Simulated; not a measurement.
## HfS: 6 runs along one coordinate

System: HfS (2 atoms in the cell).
Method: DFT PBEsol, scalar-relativistic, plane waves, PAW, PAW set soft_1, no spin polarisation.

The 6 runs differ only in the geometry, by a strain of the cell at fixed fractional positions. Against run 4, the strain is εzz = η. The structure derives from a Materials Project entry.

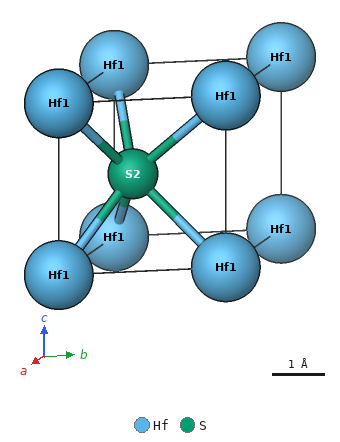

Figure 1. The structure of run 4 (ball-and-stick view of the cell of the calculation, seen slightly off an axis; atoms are numbered from 1 in the order of the input).

## Input of run 4
```yaml
crystal:
  lattice:
    - [3.279, 0.0, 0.0]
    - [-1.6395, 2.839697299, 0.0]
    - [0.0, 0.0, 3.4091084925]
  atoms:
    - { symbol: Hf, position: [0.0, 0.0, 0.0] }
    - { symbol: S, position: [0.6666666667, 0.3333333333, 0.5] }
basis:
  ecutwfc: 420
kpoints:
  mp_grid: { grid: [15, 15, 14] }
hamiltonian:
  xc: pbesol
  pseudopotentials: { kind: paw, paw: { folder: soft_1 } }
scf:
  occupations: { method: gaussian, width: 0.15 }
output:
  forces: true
  stress: true
  eigenvalues: true
```

Command:
```bash
dft run input.yaml --threads 1 --pin off --max-ram 2048MiB --backend cpu --events-out ev --progress --plain --runs-dir out
```

Run 5 differs from it as follows:
```diff
-    - [0.0, 0.0, 3.4091084925]
+    - [0.0, 0.0, 3.5455]
```

## Results, with one run withheld

| run | strain parameter η (%) | free energy per atom, from the lowest run given (meV) | pressure (GPa) |
| --- | --- | --- | --- |
| 1 | −12.0005 | 401.81 | 46.51 |
| 2 | −7.9994 | 181.92 | 30.63 |
| 3 | −4.0013 | 55.00 | 18.05 |
| 4 | 0.0000 | 0.00 | 8.19 |
| 5 | 4.0008 | ? | ? |
| 6 | 12.0000 | 128.22 | −9.74 |

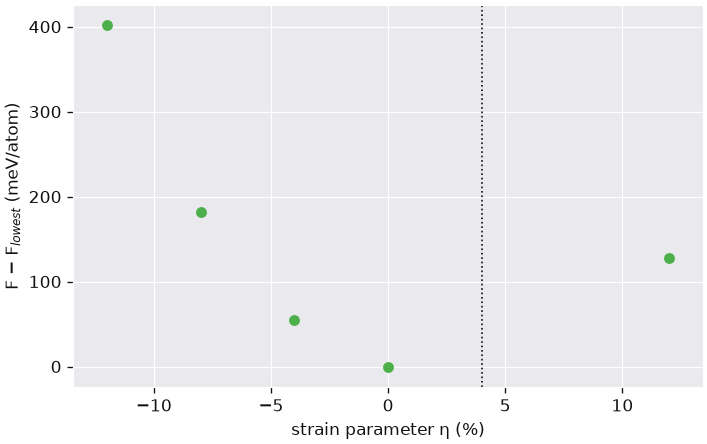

Figure 2. Free energy per atom of the runs given; the dotted line marks run 5.

Estimate the energy of run 5 from the others.

A cubic polynomial in the coordinate, fitted to the 5 runs given, misses them by at most 0.82 meV per atom. With x = η + 2.4002, it reads F = 24.569 − 14.97 x + 2.1348 x² − 0.04135 x³ (meV per atom). At run 5 it gives 5.37 meV per atom, and the run itself gives 1.05. The fit has its minimum at η = 1.5621 %. So low a polynomial doesn't follow these energies more closely.

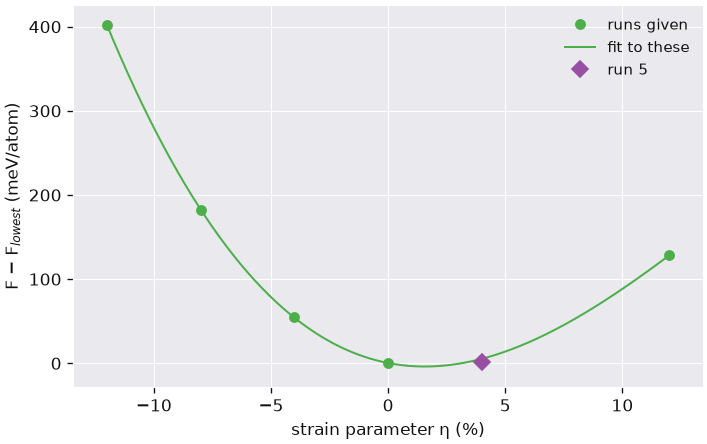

Figure 3. The fit and the withheld run.

## Output, shortened to warnings, some set-up lines, iterations and results (run 5)
```
Warning: [file] the record states the generating functional pbe (its physics header spells it `PBE`), which answers neither for hamiltonian.xc's functional nor for the pbesol family's — results may be inconsistent (PPs are generated against a specific XC)
Warning: [file] the record states the generating functional pbe (its physics header spells it `PBE`), which answers neither for hamiltonian.xc's functional nor for the pbesol family's — results may be inconsistent (PPs are generated against a specific XC)
Basis set: ecut = 420 eV, 647 PW (Γ), exchange–correlation on 48×48×48 points (8 copies of the dense FFT grid, shifted against one another)
Symmetry: 12 space group operations
k-points: 216 of 3150 (time reversal used)
Initial density: superposition of atomic densities (chi_scale 0.1, normalization cell, long waves kept (reshape's long-wave potential 0.00 eV rms))
[...]
SCF iter   1: F=—  HF=-16487.420900 eV  |F-HF|=—  |Δ(HF+E_count)|=         —  Δρ=5.29e-2  dr2=1.55e0  ethr=3.10e-3  ⟨swp⟩=5.7  Hψ=20146  notcnv=0
SCF iter   2: F=—  HF=-16487.214699 eV  |F-HF|=—  |Δ(HF+E_count)|=   2.06e-1  Δρ=3.57e-2  dr2=8.34e-1  ethr=3.10e-3  ⟨swp⟩=1.8  Hψ=6436  notcnv=0
SCF iter   3: F=—  HF=-16486.978526 eV  |F-HF|=—  |Δ(HF+E_count)|=   2.36e-1  Δρ=8.41e-3  dr2=4.21e-2  ethr=2.61e-3  ⟨swp⟩=2.2  Hψ=6762  notcnv=0
SCF iter   4: F=—  HF=-16486.952625 eV  |F-HF|=—  |Δ(HF+E_count)|=   2.59e-2  Δρ=5.28e-3  dr2=4.03e-3  ethr=1.32e-4  ⟨swp⟩=2.0  Hψ=10365  notcnv=0
SCF iter   5: F=—  HF=-16486.952267 eV  |F-HF|=—  |Δ(HF+E_count)|=   3.59e-4  Δρ=3.91e-4  dr2=4.38e-5  ethr=1.26e-5  ⟨swp⟩=2.0  Hψ=6768  notcnv=0
SCF iter   6: F=—  HF=-16486.952278 eV  |F-HF|=—  |Δ(HF+E_count)|=   1.10e-5  Δρ=8.50e-5  dr2=9.76e-7  ethr=1.37e-7  ⟨swp⟩=2.4  Hψ=8229  notcnv=0
SCF iter   7: F=—  HF=-16486.952277 eV  |F-HF|=—  |Δ(HF+E_count)|=   7.89e-7  Δρ=1.52e-5  dr2=2.50e-8  ethr=3.13e-10  ⟨swp⟩=8.9  Hψ=28057  notcnv=0
SCF iter   8: F=-16486.952277 eV  HF=-16486.952277 eV  |F-HF|=2.62e-10  |Δ(HF+E_count)|=   1.00e-9  Δρ=2.11e-6  dr2=7.21e-10  ethr=7.80e-11  ⟨swp⟩=5.2  Hψ=18184  notcnv=0
SCF 1 converged in 8 iterations: F = -16486.952277 eV  dr2 = 7.21e-10
SCF converged after 8 iterations
Free energy (F): -16486.952277 eV
Harris-Foulkes:  -16486.952277 eV  (|F-HF|=2.62e-10)
Internal energy: -16486.950975 eV  (E = F + TS)
E sigma→0 (E₀):  -16486.951626 eV
Entropy (-TS):   -0.001302 eV (-0.651 meV/atom)
Fermi energy:    17.899239 eV
--- Per-component energies (eV) ---
  E_band       = 20.490848
  E_kinetic    = 519.235082
  E_local      = -6860.060460  (includes V_loc(G=0)·N_el)
  E_nonlocal   = 100.106535
  E_hartree    = 3336.174973
  E_xc         = -355.038024
  E_vxc        = -340.607528  (∫ρ·V_xc dr)
  E_paw        = -8168.189774  (= ΣΔE_a)
  E_vpaw       = -70.534289  (= ΣTr[D̂ρ^β])
  E_aug_tail   = 0.000103  (compensation charges beyond the density's cutoff)
  E_ewald      = -5060.492416
  E_core_change = 1.313006  (= ΣΔE_core)
  E_smearing   = -0.001302  (= −TS)
  E_closure    = 0.000000  (closes the sum)
  Σ components = -16486.952277   (vs F -16486.952277, Δ=0.00e0)
--- Forces (eV/Å), atoms counted from 1 ---
  atom   1  Hf     0.00000000     0.00000000     0.00000000
  atom   2  S      0.00000000     0.00000000     0.00000000
  max |Σ_I F_I| component: 3.70e-17 eV/Å
--- Stress (GPa, compression-positive) ---
        3.976971       0.000000       0.000000
       -0.000000       3.976971       0.000000
        0.000000       0.000000      -6.331835
  P = ⅓ Tr σ = 0.5407 GPa (5.407 kbar)
```

The program warns: the PAW datasets were made with another functional. Spin–orbit coupling is left out, which matters for Hf.

Time and hardware: 6 timed runs behind this (PBEsol single point; inputs of 2 atoms) took 11 to 12 s of wall time each (median 11 s), on one thread of Arm Neoverse V2. The hosts were shared, so the times are rough. The program was a development build.
